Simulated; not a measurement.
# SiAu3: structure types compared, part 3 of 3

2 trial structures of SiAu3 are relaxed, then compared.

DFT PBE, scalar-relativistic, plane waves, PAW. The steps go on from the part before.

## 7. Changed: hubbard.sites [{species: Au, l: d, u_eff: 6.0}], hubbard.double_counting fll, dr2_threshold 1.0e-06

input.yaml

```yaml
crystal:
  lattice:
    - [5.8362682809, 0.0, 0.0]
    - [-2.9181341404, 5.0543565946, 0.0]
    - [0.0, 0.0, 4.739346]
  atoms:
    - { symbol: Si, position: [0.66666667, 0.33333333, 0.25] }
    - { symbol: Si, position: [0.33333333, 0.66666667, 0.75] }
    - { symbol: Au, position: [0.338366, 0.169183, 0.75] }
    - { symbol: Au, position: [0.830817, 0.169183, 0.75] }
    - { symbol: Au, position: [0.830817, 0.661634, 0.75] }
    - { symbol: Au, position: [0.661634, 0.830817, 0.25] }
    - { symbol: Au, position: [0.169183, 0.830817, 0.25] }
    - { symbol: Au, position: [0.169183, 0.338366, 0.25] }
basis:
  ecutwfc: 420
kpoints:
  mp_grid: { grid: [6, 6, 8] }
hamiltonian:
  xc: pbe
  hubbard: { sites: [{ species: Au, l: d, u_eff: 6.0 }], double_counting: fll }
scf:
  occupations: { method: gaussian, width: 0.1 }
  convergence: { dr2_threshold: 1.0e-06 }
output:
  forces: true
  eigenvalues: true
  stress: true
relax:
  adjacent_minimum: "off"
  f_tol: 0.01
  max_steps: 80
  cell: { stress_tol: 0.05 }
```

On the command line:

```bash
dft run input.yaml --threads 1 --pin off --max-ram 2560MiB --backend cpu --events-out ev --progress --plain --runs-dir out
```

The log of the run:

```text
Warning: scf.convergence.dr2_threshold = 1e-6 eV is looser than this run's default, which is 1e-7 eV or tighter. The error in the forces grows as the threshold's square root, so leave the key out unless less accurate forces are enough
Warning: relax.cell: scf.convergence.dr2_threshold = 1e-6 eV is looser than the 8e-10 eV advised for a relaxation that steers and ends on the stress (1e-10 eV for each atom of the cell: 8). What an SCF threshold leaves in a stress goes as its square root, and in the free energy as the threshold itself, and one threshold admits the most on a small cell: of the crystals measured, under no hybrid functional and no lock of the moments, on runs that ended without the residual-converged pass, on stresses that held no estimate of that error, the worst erred by over 100 MPa in a component at 1e-7 eV an atom and by under 5 at 1e-10. Set scf.convergence.dr2_threshold to 8e-10 eV or tighter. The threshold is an SCF's pass mark: one that does not reach it within its budget of iterations ends unconverged, or closes short of it on a stop that the run arms, and scf.convergence.dr2_threshold's page says what that costs each kind of run
Warning: RAYON_NUM_THREADS=1 ignored (pool sized by the plan → 1); use --threads N
Si: projections on atomic orbitals take those of the free atom [Ne] 3s2 3p2, of charge +0.00 (hamiltonian.pseudopotentials.projection_atoms); the dataset's partial waves leave at most 6.1e-8 of an orbital's norm unspanned inside its sphere
Au: projections on atomic orbitals take those of the free atom [Kr 4d10 4f14] 5s2 5p6 5d10 6s1, of charge +0.00 (hamiltonian.pseudopotentials.projection_atoms); the dataset's partial waves leave at most 9.9e-5 of an orbital's norm unspanned inside its sphere
Engine: dft, aarch64-unknown-linux-gnu
Pseudopotentials: kind: paw
Pseudopotential: Si, paw, valence charge 4, recommended cutoff 420 eV (normal), Si.paw
Pseudopotential: Au, paw, valence charge 19, recommended cutoff 420 eV (normal), Au.paw
Functional definition: PBE
  parameter kappa = 0.804
  parameter beta = 0.06672455060314922
  exchange = pbe_x(kappa = kappa, mu = beta*pi^2/3)
  correlation = pbe_c(beta = beta)
Crystal: 8 atoms, lattice volume = 139.804 Å³
Basis set: ecut = 420 eV, 2715 PW (Γ), exchange–correlation on 80×80×64 points (8 copies of the dense FFT grid, shifted against one another)
Bands: 74, of which v1, the nominal top of the filled ones, is band 61 counted from 1 (60 counted from 0)
Symmetry: 24 space group operations
Space group: P63/mmc (ITA 194), of the structure as read, at distance tolerance 5.2e-5 Å
k-points: 35 of 288
Non-local potential: Si, projectors of the file, l = 0: 2, l = 1: 2, l = 2: 2
Non-local potential: Au, projectors of the file, l = 0: 3, l = 1: 2, l = 2: 2, l = 3: 1
PAW form: soft (Blöchl's): semilocal exchange-correlation on the pseudo side does not see the compensation charge
PAW one-centre angular grid: Si, 110 points (default); XC on 64 Gauss nodes
PAW one-centre angular grid: Au, 590 points (default); XC on 64 Gauss nodes
Initial density: superposition of atomic densities (chi_scale 0.1, normalization cell, long waves of neutral atoms under a Hubbard term (reshape's long-wave potential 0.01 eV rms, cloud 2.47 Å wide))
Initial wavefunctions: pseudopotential atomic-orbital guess
Functional: x = pbe(κ = 0.804, μ = 0.2195149727645171), c = pbe(β = 0.06672455060314922)
SCF iter   1: F=—  HF=-80163.457747 eV  |F-HF|=—  |Δ(HF+E_count)|=         —  Δρ=4.93e-2  dr2=5.46e0  ethr=3.10e-3  ⟨swp⟩=5.1  Hψ=8357  notcnv=0  defer=34
preconditioner: auto → Kerker (q_TF=auto, 2.667 Å⁻¹)  [metal: Δε(μ)=0.025 eV  Ē_g=10.198 eV  σ=0.100 eV  W_gap=0.14  n_scr=46 (ndim 8)  ℏωp=27.0 eV  f_vac=0.000  D(μ)=2.63/eV (n_scr^D=20)]
SCF iter   2: F=—  HF=-80162.353383 eV  |F-HF|=—  |Δ(HF+E_count)|=    1.10e0  Δρ=2.37e-2  dr2=1.32e0  ethr=3.10e-3  ⟨swp⟩=3.0  Hψ=4472  notcnv=0  defer=205
SCF iter   3: F=—  HF=-80162.014287 eV  |F-HF|=—  |Δ(HF+E_count)|=   3.39e-1  Δρ=6.20e-3  dr2=6.68e-2  ethr=1.08e-3  ⟨swp⟩=2.1  Hψ=3853  notcnv=0  defer=205
SCF iter   4: F=—  HF=-80162.010170 eV  |F-HF|=—  |Δ(HF+E_count)|=   4.12e-3  Δρ=1.28e-3  dr2=3.09e-3  ethr=5.47e-5  ⟨swp⟩=2.2  Hψ=5155  notcnv=0  defer=203
SCF iter   5: F=—  HF=-80162.009819 eV  |F-HF|=—  |Δ(HF+E_count)|=   3.51e-4  Δρ=3.94e-4  dr2=3.77e-4  ethr=2.53e-6  ⟨swp⟩=2.0  Hψ=3594  notcnv=0  defer=203
SCF iter   6: F=—  HF=-80162.009753 eV  |F-HF|=—  |Δ(HF+E_count)|=   6.54e-5  Δρ=9.59e-5  dr2=1.71e-5  ethr=3.09e-7  ⟨swp⟩=2.1  Hψ=3636  notcnv=0  defer=203
SCF iter   7: F=-80162.009752 eV  HF=-80162.009752 eV  |F-HF|=6.91e-8  |Δ(HF+E_count)|=   1.15e-6  Δρ=1.92e-5  dr2=5.66e-7  ethr=8.20e-10  ⟨swp⟩=9.2  Hψ=13469  notcnv=0
SCF 1 converged in 7 iterations: F = -80162.009752 eV  dr2 = 5.66e-7
relax step   1: F+E_penalty+E_count = -80162.00975198 eV  Δ(F+E_penalty+E_count) = +0.000e0 eV  max|allowed force component| = 8.136e-2 eV/Å  Δτ_max = 0.0000 Å  P = +4.236 GPa  Ω = 139.804 Å³  (7 SCF iters, accepted)
Crystal: 8 atoms, lattice volume = 153.417 Å³
Basis set: ecut = 420 eV, 2951 PW (Γ), exchange–correlation on 80×80×64 points (8 copies of the dense FFT grid, shifted against one another)
Initial density: handed on by an earlier stage of this run
Initial wavefunctions: those handed on with the density
iter 1 solved again at ethr=1.12e-4 eV; its pass at ethr=3.10e-3 eV (dr2=1.36e-1 eV) is discarded
SCF iter   1: F=—  HF=-80161.984361 eV  |F-HF|=—  |Δ(HF+E_count)|=         —  Δρ=6.41e-3  dr2=1.45e-1  ethr=1.12e-4  ⟨swp⟩=1.5  Hψ=10857  notcnv=0
preconditioner: auto → Resta (q_TF=auto, 2.626 Å⁻¹)  ε∞=7.5  [insulator: Δε(μ)=0.115 eV  Ē_g=10.121 eV  σ=0.100 eV  W_gap=0.54  n_scr=46 (ndim 8)  ℏωp=25.8 eV  f_vac=0.000  D(μ)=2.37/eV (n_scr^D=8)  ε∞_Penn≈7.5]
SCF iter   2: F=—  HF=-80161.951368 eV  |F-HF|=—  |Δ(HF+E_count)|=   3.30e-2  Δρ=3.05e-3  dr2=2.74e-2  ethr=1.12e-4  ⟨swp⟩=1.3  Hψ=2601  notcnv=0
SCF iter   3: F=—  HF=-80161.944838 eV  |F-HF|=—  |Δ(HF+E_count)|=   6.53e-3  Δρ=8.98e-4  dr2=8.51e-4  ethr=2.25e-5  ⟨swp⟩=2.2  Hψ=3658  notcnv=0
SCF iter   4: F=—  HF=-80161.944838 eV  |F-HF|=—  |Δ(HF+E_count)|=   6.44e-7  Δρ=1.45e-4  dr2=3.33e-5  ethr=6.97e-7  ⟨swp⟩=2.4  Hψ=4581  notcnv=0
SCF iter   5: F=—  HF=-80161.944840 eV  |F-HF|=—  |Δ(HF+E_count)|=   1.93e-6  Δρ=2.81e-5  dr2=1.18e-6  ethr=2.73e-8  ⟨swp⟩=2.0  Hψ=3862  notcnv=0
SCF iter   6: F=-80161.944840 eV  HF=-80161.944840 eV  |F-HF|=1.60e-10  |Δ(HF+E_count)|=   1.33e-7  Δρ=4.92e-6  dr2=3.25e-8  ethr=8.20e-10  ⟨swp⟩=6.1  Hψ=9518  notcnv=0
SCF 2 converged in 6 iterations: F = -80161.944840 eV  dr2 = 3.25e-8
relax step   2: F+E_penalty+E_count = -80161.94483989 eV  Δ(F+E_penalty+E_count) = +6.491e-2 eV  max|allowed force component| = 3.414e-2 eV/Å  Δτ_max = 0.0040 Å  P = -4.754 GPa  Ω = 153.417 Å³  energy of the carried Pulay correction = -4.007e-3 eV  (6 SCF iters, rejected (line search))
Crystal: 8 atoms, lattice volume = 145.908 Å³
Basis set: ecut = 420 eV, 2837 PW (Γ), exchange–correlation on 80×80×64 points (8 copies of the dense FFT grid, shifted against one another)
iter 1 solved again at ethr=3.06e-5 eV; its pass at ethr=3.10e-3 eV (dr2=3.73e-2 eV) is discarded
SCF iter   1: F=—  HF=-80162.086695 eV  |F-HF|=—  |Δ(HF+E_count)|=         —  Δρ=3.42e-3  dr2=3.77e-2  ethr=3.06e-5  ⟨swp⟩=2.0  Hψ=12112  notcnv=0
preconditioner: auto → Kerker (q_TF=auto, 2.648 Å⁻¹)  [metal: Δε(μ)=0.090 eV  Ē_g=10.320 eV  σ=0.100 eV  W_gap=0.45  n_scr=46 (ndim 8)  ℏωp=26.4 eV  f_vac=0.000  D(μ)=2.39/eV (n_scr^D=8)]
SCF iter   2: F=—  HF=-80162.079506 eV  |F-HF|=—  |Δ(HF+E_count)|=   7.19e-3  Δρ=1.87e-3  dr2=1.17e-2  ethr=3.06e-5  ⟨swp⟩=1.0  Hψ=2590  notcnv=0
SCF iter   3: F=—  HF=-80162.076563 eV  |F-HF|=—  |Δ(HF+E_count)|=   2.94e-3  Δρ=4.33e-4  dr2=5.07e-4  ethr=9.55e-6  ⟨swp⟩=2.5  Hψ=3637  notcnv=0
SCF iter   4: F=—  HF=-80162.076487 eV  |F-HF|=—  |Δ(HF+E_count)|=   7.59e-5  Δρ=1.01e-4  dr2=2.71e-5  ethr=4.16e-7  ⟨swp⟩=2.3  Hψ=3196  notcnv=0
SCF iter   5: F=—  HF=-80162.076483 eV  |F-HF|=—  |Δ(HF+E_count)|=   4.11e-6  Δρ=3.53e-5  dr2=3.13e-6  ethr=2.22e-8  ⟨swp⟩=2.0  Hψ=3791  notcnv=0
SCF iter   6: F=-80162.076483 eV  HF=-80162.076483 eV  |F-HF|=4.89e-8  |Δ(HF+E_count)|=   4.48e-7  Δρ=8.94e-6  dr2=1.61e-7  ethr=8.20e-10  ⟨swp⟩=5.9  Hψ=10393  notcnv=0
SCF 3 converged in 6 iterations: F = -80162.076483 eV  dr2 = 1.61e-7
relax step   3: F+E_penalty+E_count = -80162.07648280 eV  Δ(F+E_penalty+E_count) = -6.673e-2 eV  max|allowed force component| = 5.305e-3 eV/Å  Δτ_max = 0.0063 Å  P = -0.505 GPa  Ω = 145.908 Å³  energy of the carried Pulay correction = -1.843e-3 eV  (6 SCF iters, accepted)
[... 9 lines left out ...]
relax step   4: F+E_penalty+E_count = -80162.07802172 eV  Δ(F+E_penalty+E_count) = -1.539e-3 eV  max|allowed force component| = 2.460e-3 eV/Å  Δτ_max = 0.0004 Å  P = -0.053 GPa  Ω = 145.243 Å³  energy of the carried Pulay correction = -1.647e-3 eV  (4 SCF iters, accepted)
[... 8 lines left out ...]
relax step   5: F+E_penalty+E_count = -80162.07829755 eV  Δ(F+E_penalty+E_count) = -2.758e-4 eV  max|allowed force component| = 1.036e-3 eV/Å  Δτ_max = 0.0004 Å  P = +0.040 GPa  Ω = 145.107 Å³  energy of the carried Pulay correction = -1.606e-3 eV  (3 SCF iters, accepted)
[... 8 lines left out ...]
relax step   6: F+E_penalty+E_count = -80162.07884187 eV  Δ(F+E_penalty+E_count) = -5.443e-4 eV  max|allowed force component| = 1.757e-3 eV/Å  Δτ_max = 0.0015 Å  P = +0.006 GPa  Ω = 145.146 Å³  energy of the carried Pulay correction = -1.618e-3 eV  (4 SCF iters, accepted)
Basis set: ecut = 420 eV, 2813 PW (Γ), exchange–correlation on 80×80×72 points (8 copies of the dense FFT grid, shifted against one another)
Initial wavefunctions: pseudopotential atomic-orbital guess (no wavefunctions were taken with the density)
iter 1 solved again at ethr=3.41e-8 eV; its pass at ethr=3.10e-3 eV (dr2=4.16e-5 eV) is discarded
SCF iter   1: F=—  HF=-80162.080115 eV  |F-HF|=—  |Δ(HF+E_count)|=         —  Δρ=2.15e-4  dr2=2.91e-6  ethr=3.41e-8  ⟨swp⟩=3.1  Hψ=15128  notcnv=0
SCF iter   2: F=—  HF=-80162.080292 eV  |F-HF|=—  |Δ(HF+E_count)|=   1.78e-4  Δρ=1.09e-4  dr2=7.35e-7  ethr=8.20e-10  ⟨swp⟩=5.2  Hψ=11492  notcnv=0
SCF iter   3: F=-80162.080354 eV  HF=-80162.080354 eV  |F-HF|=2.55e-7  |Δ(HF+E_count)|=   6.16e-5  Δρ=7.76e-6  dr2=9.06e-9  ethr=6.02e-10  ⟨swp⟩=2.0  Hψ=9146  notcnv=0
SCF 7 converged in 3 iterations: F = -80162.080354 eV  dr2 = 9.06e-9
relax step   7: F+E_penalty+E_count = -80162.08035425 eV  Δ(F+E_penalty+E_count) = -1.512e-3 eV  max|allowed force component| = 1.754e-3 eV/Å  Δτ_max = 0.0000 Å  P = +0.001 GPa  Ω = 145.146 Å³  stress off target by 1.12e-2 GPa  SCF on the basis re-selected at this cell (its energy is not comparable with the rows above)  (3 SCF iters)
basis re-selected at this cell: Δ(F+E_penalty+E_count) = -1.512e-3 eV, ΔP = -0.005 GPa vs the last step (what re-selecting the basis moved, of the pressure what is left beyond the Pulay correction that the steps carried, after the strain that the cell walked since its last selection, with what the two solves' SCF thresholds leave and, on support functions, any second-order correction that the steps lacked; it is no measure of the basis error at this ecutwfc). The dense FFT grid was sized anew with the basis: this SCF ran on 40×40×36 points, the steps before it on 40×40×32, so part of this shift can come from that change (see relax.cell in the input reference). This SCF's stress stands 1.12e-2 GPa from its target on what of the cell is left free (relax.cell.stress_tol is 5.00e-2 GPa) and its largest allowed force component is 1.75e-3 eV/Å (relax.f_tol is 1.00e-2 eV/Å): within both
SCF converged after 3 iterations
Free energy (F): -80162.080354 eV
Harris-Foulkes:  -80162.080354 eV  (|F-HF|=2.55e-7)
Internal energy: -80162.069095 eV  (E = F + TS)
E sigma→0 (E₀):  -80162.074725 eV
Entropy (-TS):   -0.011259 eV (-1.407 meV/atom)
Fermi energy:    15.986326 eV
--- Per-component energies (eV) ---
  E_band       = -1756.228057
  E_kinetic    = 3714.177569
  E_local      = -13310.987231  (includes V_loc(G=0)·N_el)
  E_nonlocal   = 502.282847
  E_hartree    = 5715.909318
  E_xc         = -1475.912278
  E_vxc        = -1741.165154  (∫ρ·V_xc dr)
  E_hubbard    = 3.312244  (on-site DFT+U / exact-exchange correction)
  E_vhub       = -169.994466  (the Hubbard potential's part of the band-sum identity)
  E_paw        = -59270.383379  (= ΣΔE_a)
  E_vpaw       = -2182.365337  (= ΣTr[D̂ρ^β])
  E_aug_tail   = 0.008587  (compensation charges beyond the density's cutoff)
  E_ewald      = -16040.476771
  E_smearing   = -0.011259  (= −TS)
  E_closure    = -0.000000  (closes the sum)
  Σ components = -80162.080354   (vs F -80162.080354, Δ=0.00e0)
--- Forces (eV/Å), atoms counted from 1 ---
  atom   1  Si    -0.00000000    -0.00000000     0.00000000
  atom   2  Si     0.00000000     0.00000000    -0.00000000
  atom   3  Au    -0.00151864    -0.00087679    -0.00000000
  atom   4  Au     0.00151864    -0.00087679    -0.00000000
  atom   5  Au     0.00000000     0.00175357     0.00000000
  atom   6  Au     0.00151864     0.00087679     0.00000000
  atom   7  Au    -0.00151864     0.00087679     0.00000000
  atom   8  Au    -0.00000000    -0.00175357     0.00000000
  max |Σ_I F_I| component: 1.97e-17 eV/Å
--- Stress (GPa, compression-positive) ---
        0.006446       0.000000      -0.000000
        0.000000       0.006446      -0.000000
       -0.000000      -0.000000      -0.011168
  P = ⅓ Tr σ = 0.0006 GPa (0.006 kbar)
--- Band table (eV; the first three rows and the last of 35) ---
  k-point 0: bands = ["-88.5052", "-88.5035", "-88.5034", "-88.5034", "-88.4961", "-88.4961", "-40.0680", "-40.0585", "-40.0454", "-40.0322", "-40.0322", "-40.0250", "-40.0250", "-40.0202", "-40.0202", "-39.9881", "-39.9673", "-39.9673", "-39.9504", "-39.9501", "-39.9341", "-39.9341", "-39.9318", "-39.9318", "5.6312", "6.3179", "7.6276", "7.6393", "7.8956", "7.9658", "7.9658", "8.2998", "8.2998", "8.5083", "8.5083", "9.2312", "9.3261", "9.4184", "9.4184", "9.6560", "9.7708", "9.7708", "10.1439", "10.1439", "10.4498", "10.4498", "10.7451", "10.7451", "10.8262", "10.8262", "10.8846", "10.8846", "11.7286", "11.7370", "11.9274", "13.0836", "13.5908", "13.7294", "14.1029", "14.1029", "15.4093", "15.4093", "16.0588", "18.0044", "18.4925", "18.6510", "18.6510", "21.1460", "21.6586", "21.6586", "21.8321", "21.8321", "23.9466", "23.9466"]
  k-point 1: bands = ["-88.5051", "-88.5034", "-88.5034", "-88.5033", "-88.4967", "-88.4967", "-40.0678", "-40.0596", "-40.0409", "-40.0392", "-40.0392", "-40.0280", "-40.0280", "-40.0104", "-40.0104", "-39.9868", "-39.9662", "-39.9662", "-39.9540", "-39.9517", "-39.9342", "-39.9342", "-39.9319", "-39.9319", "5.7190", "6.2691", "7.6193", "7.7793", "7.9180", "8.0069", "8.0069", "8.1654", "8.1654", "8.6491", "8.6491", "8.9665", "9.1831", "9.1831", "9.3045", "9.8729", "9.8729", "9.9501", "10.3043", "10.3043", "10.4279", "10.4279", "10.5776", "10.5776", "10.8231", "10.8231", "11.1697", "11.1697", "11.5691", "11.7789", "11.9220", "12.5446", "13.3154", "13.9452", "14.0339", "14.0339", "15.3551", "15.3551", "16.8040", "17.0541", "18.6026", "18.6026", "19.7846", "20.3127", "20.3127", "20.5884", "23.2433", "23.2433", "23.4126", "23.4126"]
  k-point 2: bands = ["-88.5047", "-88.5033", "-88.5033", "-88.5031", "-88.4982", "-88.4982", "-40.0671", "-40.0613", "-40.0463", "-40.0463", "-40.0350", "-40.0350", "-40.0299", "-39.9956", "-39.9956", "-39.9829", "-39.9648", "-39.9648", "-39.9641", "-39.9560", "-39.9343", "-39.9343", "-39.9323", "-39.9323", "5.9420", "6.1974", "7.5578", "7.8511", "8.0520", "8.0520", "8.1190", "8.1190", "8.2561", "8.6451", "8.7387", "8.7387", "8.8074", "8.8074", "9.5193", "10.1248", "10.1739", "10.1739", "10.3179", "10.3179", "10.4026", "10.4026", "10.6146", "10.6146", "10.8224", "10.8224", "11.2298", "11.2920", "11.5604", "11.5604", "11.8023", "11.9067", "13.3456", "13.8880", "13.8880", "14.5631", "15.1668", "15.1668", "15.5873", "18.4375", "18.4375", "18.6674", "19.2308", "19.2308", "19.6266", "21.2704", "22.9460", "22.9460", "24.9405", "24.9405"]
  k-point 34: bands = ["-88.5012", "-88.5012", "-88.5000", "-88.5000", "-88.4985", "-88.4985", "-40.0400", "-40.0400", "-40.0370", "-40.0370", "-40.0256", "-40.0256", "-39.9980", "-39.9980", "-39.9970", "-39.9970", "-39.9778", "-39.9778", "-39.9691", "-39.9691", "-39.9585", "-39.9585", "-39.9446", "-39.9446", "7.0150", "7.0150", "8.1585", "8.1585", "8.4626", "8.4626", "8.7767", "8.7767", "8.8141", "8.8141", "8.9126", "8.9126", "9.0263", "9.0263", "9.0459", "9.0459", "9.3822", "9.3822", "9.8383", "9.8383", "9.9096", "9.9096", "10.2686", "10.2686", "10.3637", "10.3637", "10.9302", "10.9302", "11.3335", "11.3335", "11.4982", "11.4982", "12.3435", "12.3435", "12.4669", "12.4669", "17.2664", "17.2664", "17.3156", "17.3156", "19.0714", "19.0714", "21.6866", "21.6866", "22.4007", "22.4007", "23.0761", "23.0761", "24.1910", "24.1910"]
Occupation matrices written to <dir>
--- Relaxed structure (6 steps of the walk, 5 accepted, 1 SCFs on fresh bases) ---
  F+E_penalty+E_count = -80162.08035425 eV   max|allowed force component| = 1.754e-3 eV/Å   (the final SCF, on the basis selected at the relaxed cell)
  cell:  # Å, volume = 145.1456 Å³
    - [5.882533773198161, -2.9096642995354618e-11, -1.5952783468455814e-29]
    - [-2.941266886573883, 5.094423686224084, 2.7934169841330777e-18]
    - [1.4069404236927277e-33, 2.619318475518943e-18, 4.843332413097579]
  atoms:
    - { symbol: Si, position: [0.6666666666666665, 0.3333333333333333, 0.25000000000000006] }
    - { symbol: Si, position: [0.33333333333333337, 0.6666666666666666, 0.75] }
    - { symbol: Au, position: [0.3366749593177214, 0.16833747965886073, 0.75] }
    - { symbol: Au, position: [0.8316625203411392, 0.16833747965886073, 0.75] }
    - { symbol: Au, position: [0.8316625203411392, 0.6633250406822786, 0.75] }
    - { symbol: Au, position: [0.6633250406822785, 0.8316625203411389, 0.25000000000000006] }
    - { symbol: Au, position: [0.16833747965886076, 0.8316625203411393, 0.25000000000000006] }
    - { symbol: Au, position: [0.16833747965886078, 0.3366749593177215, 0.25000000000000006] }
```

Wall time 2.5 min (1 thread of Arm Neoverse V2, shared host); peak memory 0.73 GiB.

```csv
run,ending,energy change,pressure (GPa),gap (eV),force (eV/Å),cycles,time
step 6,converged,0,0.0,0.00,0.00,-,2.2 min
variant,converged,+535.9 meV/atom (U changed: no physical gain or loss),0.0,0.00,0.00,-,2.5 min
```

Changing the Hubbard U and convergence setting moves the energy by +535.9 meV/atom, and the final volume goes from 139.88 to 145.15 Å³. The U term adds an energy of its own, so the shift says nothing about which run is better.

## 8. Ranking

This closing draws on all 3 parts.

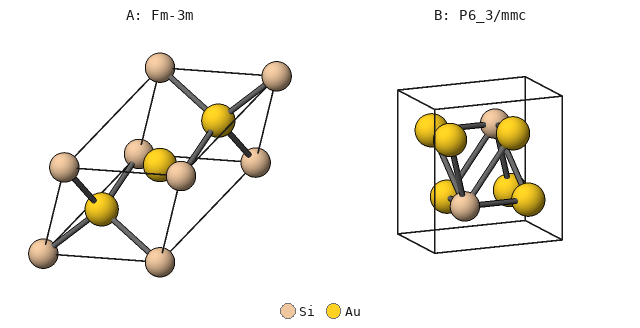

The relaxed structures, one cell each, at one scale.

Formation energies count from the elements, computed with the same settings in runs not shown here.

```
candidate                                                                start  space group at the end  atoms  volume (Å³/atom)  energy above the lowest (meV/atom)  gap on the mesh (eV)  formation energy (eV/atom)
        B  structure listed in a database for this formula (P6_3/mmc, No. 194)                P6_3/mmc      8             17.49                                 0.0                  0.00                      +0.152
        A     structure listed in a database for this formula (Fm-3m, No. 225)                   Fm-3m      4             17.62                                 0.9                  0.00                      +0.153
```

What this shows: B and A end within 0.9 meV/atom of each other, too close to rank at this accuracy. The ranking holds among these candidates alone. The lowest formation energy here, +0.15 eV/atom, is positive, so the elements lie lower than the structures tried; another structure of the compound can lie lower. Spin-orbit coupling is left out for Au.
